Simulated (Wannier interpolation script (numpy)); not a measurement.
# AgPt: spin Hall effect against filling

AgPt, trigonal, space group R3̄m (No. 166), a = 2.795 Å and c = 14.239 Å. Bands with spin–orbit coupling from PBE in Quantum ESPRESSO were turned into Wannier functions on 6 × 6 × 6 k-points and interpolated to 54 × 54 × 54 for the sum, with Fermi occupations at 100 K. σ^z_xy is the flow along x of spin along z, driven by a field along y. Values are in (ħ/e) S/cm and double in the other common unit, ħ/2e. Here x lies along a and z along c.

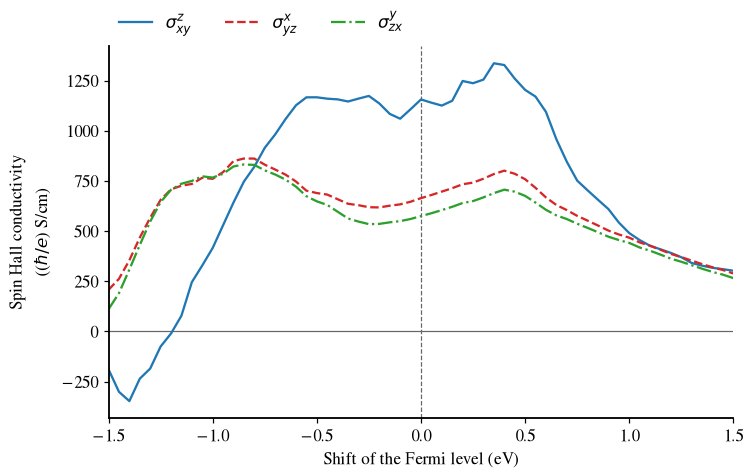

The component σ^z_xy of the neutral crystal, at zero shift, is 1160 (ħ/e) S/cm. Moving the Fermi level by 0.1 eV either way leaves it at 1060 to 1160 (ħ/e) S/cm. σ^z_xy changes sign at about −1.20 eV. σ^z_xy lies farthest from zero at +0.35 eV, with 1340 (ħ/e) S/cm. The unnamed code, with its own potentials, gives 1150 (ħ/e) S/cm for the same cell (σ^z_xy). Small kinks in the curve can come from the finite mesh. The other components shown are σ^x_yz = 664 and σ^y_zx = 575 (ħ/e) S/cm at the Fermi level, so the response depends on how spin and current lie to the crystal axes. Moving along the axis means filling or emptying the same bands, so it only hints at what an alloy would do. What impurities add to the effect isn't part of this sum. The run says nothing on whether this crystal structure is the stable one.

Values given without a source come from calculations.

Wall times in the study that this comes from, which may hold more runs than are used here (PBE, spin-orbit, AgPt, 2 atoms, cutoff 966 eV), on shared hosts:

| program | run | k-mesh | hardware | wall time |
| --- | --- | --- | --- | --- |
| Quantum ESPRESSO's pw.x | SCF | 9×9×9 | 2 MPI ranks of Intel Xeon at 2.70GHz | 12 min |
| Quantum ESPRESSO's pw.x | states at fixed density | 6×6×6 | 2 MPI ranks of Intel Xeon at 2.70GHz | 29 min |
| Wannier interpolation script | sums over meshes up to 54×54×54 | 6×6×6 | 2 threads of Intel Xeon at 2.70GHz | 82 s |

Each time is that of one step. Some steps read the files of earlier runs, which need not all be listed here.
